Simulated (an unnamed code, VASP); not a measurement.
## SrMn2As2: VASP beside the unnamed code

One calculation is typed for both programs; each brings its own data sets and cutoff. How far apart do they land? The cell is taken from a series of runs on this material, whose earlier steps may have relaxed or scaled it; both programs get it as it stands.

Main program and level: unnamed code; plane waves, with VASP 6.6.1 beside it; single point at LDA.

**1. The structure**

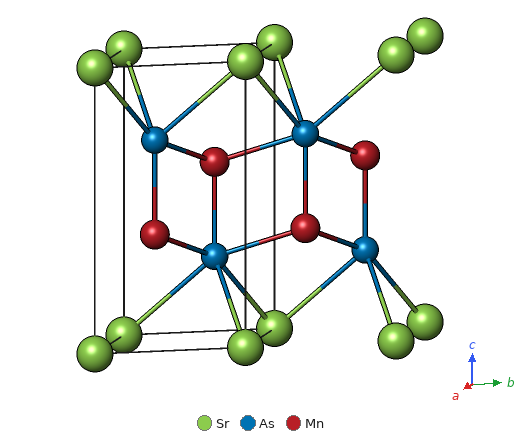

The starting structure, seen slightly off an axis (strontium green, arsenic blue, manganese red). 1×2×1 cells are drawn. Bonds to atoms that aren't drawn are left out. Some periodic images of atoms are drawn too.

**2. The unnamed code: single point, LDA**

The unnamed code runs on its default PAW (the set named soft_2) files.

With cell and atoms fixed, the geometry can't cause a difference; cores, projectors, grids and the points listed under the comparison can.

input.yaml reads:

```yaml
crystal:
  lattice:
    - [4.0763099881, 0.0, 0.0]
    - [-2.0381549941, 3.5301880034, 0.0]
    - [0.0, 0.0, 7.351467]
  atoms:
    - { symbol: Sr, position: [0.0, 0.0, 0.0] }
    - { symbol: As, position: [0.3333333333, 0.6666666667, 0.282043] }
    - { symbol: As, position: [0.6666666667, 0.3333333333, 0.717957] }
    - { symbol: Mn, position: [0.3333333333, 0.6666666667, 0.612317], spin: 4.0 }
    - { symbol: Mn, position: [0.6666666667, 0.3333333333, 0.387683], spin: -4.0 }
hamiltonian:
  xc: lda
  pseudopotentials: { kind: paw }
magnetization:
  spin_polarized: true
kpoints:
  mp_grid: { grid: [8, 8, 4] }
scf:
  occupations: { method: methfessel_paxton, width: 0.1 }
  n_extra_bands: 11
output:
  forces: true
  stress: true
  eigenvalues: true
```

Command:

```sh
$ dft run input.yaml --threads 2 --pin off --max-ram 4608MiB --backend cpu --events-out ev --progress --plain --runs-dir out
```

Numbers of over 12 decimals in the logs are rounded to 6 here.

The log of the run:

```text
scf.n_extra_bands = 11 over 35 filled bands (N_el = 70.0): the run solves 46 bands
Engine: dft, x86_64-unknown-linux-gnu
Pseudopotentials: kind: paw
Pseudopotential: Sr, paw, valence charge 10, recommended cutoff 420 eV (normal), Sr.paw
Pseudopotential: As, paw, valence charge 15, recommended cutoff 420 eV (normal), As.paw
Pseudopotential: Mn, paw, valence charge 15, recommended cutoff 420 eV (normal), Mn.paw
Functional definition: SPW92
  exchange = slater_x
  correlation = pw_c
Crystal: 5 atoms, lattice volume = 105.789 Å³
Basis set: ecut = 420 eV, 2053 PW (Γ)
Bands: 46, of which v1, the nominal top of the filled ones, is band 35 counted from 1 (34 counted from 0)
Symmetry: 6 space group operations
Space group: P3m1 (ITA 156), of the structure as read, at distance tolerance 4.7e-5 Å
Magnetic group: BNS 164.87 (UNI 1317), of the structure as read, at distance tolerance 4.7e-5 Å
k-points: 35 of 256 (time reversal used)
Non-local potential: Sr, projectors of the file, l = 0: 3, l = 1: 2, l = 2: 2
Non-local potential: As, projectors of the file, l = 0: 2, l = 1: 2, l = 2: 3, l = 3: 1
Non-local potential: Mn, projectors of the file, l = 0: 3, l = 1: 2, l = 2: 3, l = 3: 1
PAW form: soft (Blöchl's): semilocal exchange-correlation on the pseudo side does not see the compensation charge
PAW frozen core: Sr, regenerated for the run's functional, and the local potential with it (the file was generated under x = pbe(κ = 0.804, μ = 0.219515), c = pbe(β = 0.066725))
PAW frozen core: As, regenerated for the run's functional, and the local potential with it (the file was generated under x = pbe(κ = 0.804, μ = 0.219515), c = pbe(β = 0.066725))
PAW frozen core: Mn, regenerated for the run's functional, and the local potential with it (the file was generated under x = pbe(κ = 0.804, μ = 0.219515), c = pbe(β = 0.066725))
PAW one-centre angular grid: Sr, 110 points (default); XC on 64 Gauss nodes
PAW one-centre angular grid: As, 590 points (default); XC on 64 Gauss nodes
PAW one-centre angular grid: Mn, 590 points (default); XC on 64 Gauss nodes
Initial density: superposition of atomic densities (chi_scale 0.1, normalization cell, long waves kept (reshape's long-wave potential 0.12 eV rms))
Starting moments: Σ|m| = 8 μB on 2 of 5 sites
Starting magnetic order: antiferromagnet; an inversion exchanges its spin sublattices: spin-degenerate at every k-point
Initial wavefunctions: pseudopotential atomic-orbital guess
Functional: x = slater, c = lda
SCF iter   1: F=—  HF=-20676.000057 eV  |F-HF|=—  |Δ(HF+E_count)|=         —  Δρ=2.22e-2 (↑2.22e-2 ↓2.22e-2)  dr2=4.15e0  dr2_m=1.20e-1  M=-0.000 μB ∫|m|=7.543 μB  β_m=0.30  ethr=3.10e-3  ⟨swp⟩=7.7  Hψ=14531  notcnv=0  defer=17
Mixer restart at iter 1: flushing history
preconditioner: auto → Kerker (q_TF=auto, 2.547 Å⁻¹)  [metal: Δε(μ)=0.110 eV  Ē_g=9.312 eV  σ=0.100 eV  W_gap=0.45  n_scr=34 (ndim 8)  ℏωp=20.4 eV  f_vac=0.000  D(μ)=2.86/eV (n_scr^D=22)]
spin=Collinear: Kerker preconditioning applied to the charge; magnetization (m = ρ↑ − ρ↓) channel mixes plain (no charge-response kernel on spin).
SCF iter   2: F=—  HF=-20676.069310 eV  |F-HF|=—  |Δ(HF+E_count)|=   6.93e-2  Δρ=1.77e-2 (↑1.77e-2 ↓1.77e-2)  dr2=2.56e0  dr2_m=8.74e-2  M=0.000 μB ∫|m|=7.499 μB  β_m=0.65  ethr=3.10e-3  ⟨swp⟩=2.0  Hψ=4176  notcnv=0  defer=356
SCF iter   3: F=—  HF=-20676.320881 eV  |F-HF|=—  |Δ(HF+E_count)|=   2.52e-1  Δρ=7.80e-3 (↑7.80e-3 ↓7.74e-3)  dr2=1.44e-1  dr2_m=3.98e-2  M=-0.000 μB ∫|m|=7.202 μB  β_m=0.72  ethr=3.10e-3  ⟨swp⟩=2.9  Hψ=4929  notcnv=0  defer=358
SCF iter   4: F=—  HF=-20676.281257 eV  |F-HF|=—  |Δ(HF+E_count)|=   3.96e-2  Δρ=4.10e-3 (↑4.04e-3 ↓4.10e-3)  dr2=4.07e-2  dr2_m=9.37e-3  M=0.000 μB ∫|m|=7.161 μB  β_m=0.86  ethr=2.06e-4  ⟨swp⟩=2.3  Hψ=6130  notcnv=0  defer=340
SCF iter   5: F=—  HF=-20676.275894 eV  |F-HF|=—  |Δ(HF+E_count)|=   5.36e-3  Δρ=2.39e-3 (↑2.19e-3 ↓2.39e-3)  dr2=1.18e-2  dr2_m=3.10e-3  M=-0.000 μB ∫|m|=7.204 μB  β_m=0.75  ethr=5.82e-5  ⟨swp⟩=2.0  Hψ=5960  notcnv=0  defer=340
SCF iter   6: F=—  HF=-20676.271363 eV  |F-HF|=—  |Δ(HF+E_count)|=   4.53e-3  Δρ=1.09e-3 (↑1.07e-3 ↓1.09e-3)  dr2=6.75e-3  dr2_m=2.52e-4  M=0.001 μB ∫|m|=7.190 μB  β_m=0.87  ethr=1.69e-5  ⟨swp⟩=2.0  Hψ=5846  notcnv=0  defer=340
SCF iter   7: F=—  HF=-20676.271844 eV  |F-HF|=—  |Δ(HF+E_count)|=   4.81e-4  Δρ=7.28e-4 (↑6.40e-4 ↓7.28e-4)  dr2=1.79e-3  dr2_m=2.00e-4  M=0.001 μB ∫|m|=7.207 μB  β_m=0.90  ethr=9.65e-6  ⟨swp⟩=2.0  Hψ=4222  notcnv=0  defer=340
SCF iter   8: F=—  HF=-20676.271278 eV  |F-HF|=—  |Δ(HF+E_count)|=   5.66e-4  Δρ=1.63e-4 (↑1.32e-4 ↓1.63e-4)  dr2=2.92e-4  dr2_m=7.93e-7  M=0.001 μB ∫|m|=7.204 μB  β_m=0.95  ethr=2.55e-6  ⟨swp⟩=2.0  Hψ=4651  notcnv=0  defer=340
SCF iter   9: F=—  HF=-20676.271253 eV  |F-HF|=—  |Δ(HF+E_count)|=   2.44e-5  Δρ=2.22e-4 (↑2.22e-4 ↓1.10e-4)  dr2=7.44e-5  dr2_m=1.19e-5  M=-0.001 μB ∫|m|=7.201 μB  β_m=0.74  ethr=4.17e-7  ⟨swp⟩=2.1  Hψ=4143  notcnv=0  defer=340
SCF iter  10: F=—  HF=-20676.263585 eV  |F-HF|=—  |Δ(HF+E_count)|=         —  Δρ=1.72e-4 (↑1.72e-4 ↓1.22e-4)  dr2=9.54e-5  dr2_m=8.42e-6  M=-0.001 μB ∫|m|=7.204 μB  β_m=0.74  ethr=1.06e-7  ⟨swp⟩=2.0  Hψ=5438  notcnv=0  defer=340
Mixer restart at iter 10: flushing history
iteration 10: the input's own smearing fills from here on; a Gaussian of 0.1 eV has filled iterations ahead of it
SCF iter  11: F=—  HF=-20676.263626 eV  |F-HF|=—  |Δ(HF+E_count)|=   4.04e-5  S|Δr|=    0.00e0  Δρ=4.34e-4 (↑3.97e-4 ↓4.34e-4)  dr2=8.92e-4  dr2_m=1.06e-5  M=0.006 μB ∫|m|=7.204 μB  β_m=0.49  ethr=1.06e-7  ⟨swp⟩=2.0  Hψ=5116  notcnv=0  defer=340  recentre
SCF iter  12: F=—  HF=-20676.263586 eV  |F-HF|=—  |Δ(HF+E_count)|=   4.00e-5  S|Δr|=    0.00e0  Δρ=1.61e-4 (↑1.61e-4 ↓1.18e-4)  dr2=1.08e-4  dr2_m=3.50e-6  M=-0.002 μB ∫|m|=7.204 μB  β_m=0.44  ethr=1.06e-7  ⟨swp⟩=2.0  Hψ=5124  notcnv=0  defer=340
SCF iter  13: F=—  HF=-20676.263581 eV  |F-HF|=—  |Δ(HF+E_count)|=   5.04e-6  S|Δr|=    0.00e0  Δρ=3.65e-5 (↑2.65e-5 ↓3.65e-5)  dr2=1.10e-5  dr2_m=1.19e-7  M=0.000 μB ∫|m|=7.205 μB  β_m=0.39  ethr=1.06e-7  ⟨swp⟩=1.8  Hψ=2974  notcnv=0  defer=340
SCF iter  14: F=—  HF=-20676.263580 eV  |F-HF|=—  |Δ(HF+E_count)|=   8.33e-7  S|Δr|=    0.00e0  Δρ=1.69e-5 (↑1.64e-5 ↓1.69e-5)  dr2=2.64e-6  dr2_m=7.81e-8  M=-0.000 μB ∫|m|=7.205 μB  β_m=0.64  ethr=1.57e-8  ⟨swp⟩=1.7  Hψ=3003  notcnv=0  defer=340
SCF iter  15: F=—  HF=-20676.263579 eV  |F-HF|=—  |Δ(HF+E_count)|=   3.97e-7  S|Δr|=    0.00e0  Δρ=7.26e-6 (↑5.73e-6 ↓7.26e-6)  dr2=5.52e-7  dr2_m=1.10e-8  M=-0.000 μB ∫|m|=7.205 μB  β_m=0.65  ethr=3.77e-9  ⟨swp⟩=2.0  Hψ=3599  notcnv=0  defer=340
SCF iter  16: F=—  HF=-20676.263579 eV  |F-HF|=—  |Δ(HF+E_count)|=   7.10e-8  S|Δr|=    0.00e0  Δρ=6.41e-6 (↑2.43e-6 ↓6.41e-6)  dr2=1.19e-7  dr2_m=9.38e-9  M=-0.000 μB ∫|m|=7.205 μB  β_m=0.79  ethr=7.89e-10  ⟨swp⟩=2.4  Hψ=4686  notcnv=0  defer=340
SCF iter  17: F=-20676.263579 eV  HF=-20676.263579 eV  |F-HF|=7.61e-9  |Δ(HF+E_count)|=   1.31e-8  S|Δr|=    0.00e0  Δρ=2.17e-6 (↑2.17e-6 ↓8.92e-7)  dr2=1.10e-8  dr2_m=1.00e-9  M=0.000 μB ∫|m|=7.205 μB  ethr=1.43e-10  ⟨swp⟩=11.0  Hψ=13154  notcnv=0
SCF 1 converged in 17 iterations: F = -20676.263579 eV  dr2 = 1.10e-8
  greatest PAW one-centre occupation: 1.003 electrons in one spin orbital (limit 2), on the Mn atom at site 3 (counted from 0), in its partial waves of l = 1
this state was not tested for a lower state beside it, because cold or Methfessel-Paxton smearing, or corrected tetrahedra, fill the levels in a way that the test cannot read (fill_not_monotonic; see scf.lower_state_search)
SCF converged after 17 iterations
Magnetization: 0.0000 μB (35.0000 up, 35.0000 down)
Absolute magnetization: 7.2079 μB (∫|ρ↑−ρ↓|, with the PAW one-centre terms)
Spin contamination: 3.4209 ħ² per cell (⟨S²⟩ above its minimum at these occupations)
Per-site moments (μB) at R_I (Å): [(7.22537911356913e-7, 1.293822), (0.00935281, 1.001549), (-0.00935462, 1.001549), (3.138858, 1.001549), (-3.138845, 1.001549)]
Free energy (F): -20676.263579 eV
Harris-Foulkes:  -20676.263579 eV  (|F-HF|=7.61e-9)
Internal energy: -20676.262757 eV  (E = F + TS)
E sigma→0 (E₀):  -20676.263374 eV
Entropy (-TS):   -0.000822 eV (-0.164 meV/atom)
Fermi energy:    10.784284 eV
--- Per-component energies (eV) ---
  E_band       = -1116.383453
  E_kinetic    = 1063.409116
  E_local      = -10045.296586  (includes V_loc(G=0)·N_el)
  E_nonlocal   = -622.882177
  E_hartree    = 4648.696975
  E_xc         = -554.756181
  E_vxc        = -610.940609  (∫ρ·V_xc dr)
  E_paw        = -8596.474533  (= ΣΔE_a)
  E_vpaw       = -198.067108  (= ΣTr[D̂ρ^β])
  E_aug_tail   = -0.000001  (compensation charges beyond the density's cutoff)
  E_ewald      = -6574.171872
  E_core_change = 5.212502  (= ΣΔE_core)
  E_smearing   = -0.000822  (= −TS)
  E_closure    = -0.000000  (closes the sum)
  Σ components = -20676.263579   (vs F -20676.263579, Δ=0.00e0)
--- Forces (eV/Å), atoms counted from 1 ---
  atom   1  Sr     0.00000000    -0.00000000     0.00003847
  atom   2  As     0.00000000    -0.00000000     0.35056986
  atom   3  As    -0.00000000     0.00000000    -0.35057042
  atom   4  Mn    -0.00000000    -0.00000000    -0.46990091
  atom   5  Mn     0.00000000     0.00000000     0.46987986
  max |Σ_I F_I| component: 1.68e-5 eV/Å
--- Stress (GPa, compression-positive) ---
       -2.795132      -0.000000      -0.000000
       -0.000000      -2.795132       0.000000
       -0.000000       0.000000      -7.242441
  P = ⅓ Tr σ = -4.2776 GPa (-42.776 kbar)
--- Band table (eV; the first three rows and the last of 70) ---
  k-point 0 ↑: bands = [... 31 lower, 9.0150, 10.2069, 11.0379, 11.0379, 11.9070, 11.9070, 11.9551, 12.9134, ... 7 higher]
  k-point 1 ↑: bands = [... 31 lower, 9.0570, 9.9376, 10.9779, 10.9779, 11.7324, 11.9238, 11.9238, 13.2987, ... 7 higher]
  k-point 2 ↑: bands = [... 31 lower, 9.1009, 9.7015, 10.9151, 10.9151, 11.6488, 11.9498, 11.9498, 13.1032, ... 7 higher]
  k-point 34 ↓: bands = [... 31 lower, 8.7544, 8.9991, 9.2943, 9.5330, 10.9759, 11.3300, 11.5559, 12.0831, ... 7 higher]
```

Wall time 16 s (2 threads of Intel Xeon Platinum 8488C (Sapphire Rapids), shared host); peak memory 0.61 GiB.

The run ends at a pressure of -4.28 GPa, with forces up to 0.47 eV/Å.

(Continued in part 2 of 2.)

[Lines on the potential files, build, host, timing and source positions are cut from VASP's logs without a mark.]

[Logs are printed without paths, hosts, clocks, repeated set-up lines and the standing remarks that a program may print on its own settings, such as how far it seeks lower states.]

[Hosts, paths, dates, database ids (printed as entryN), source tags and the programs' standing remarks are cut or masked in the printed files.]
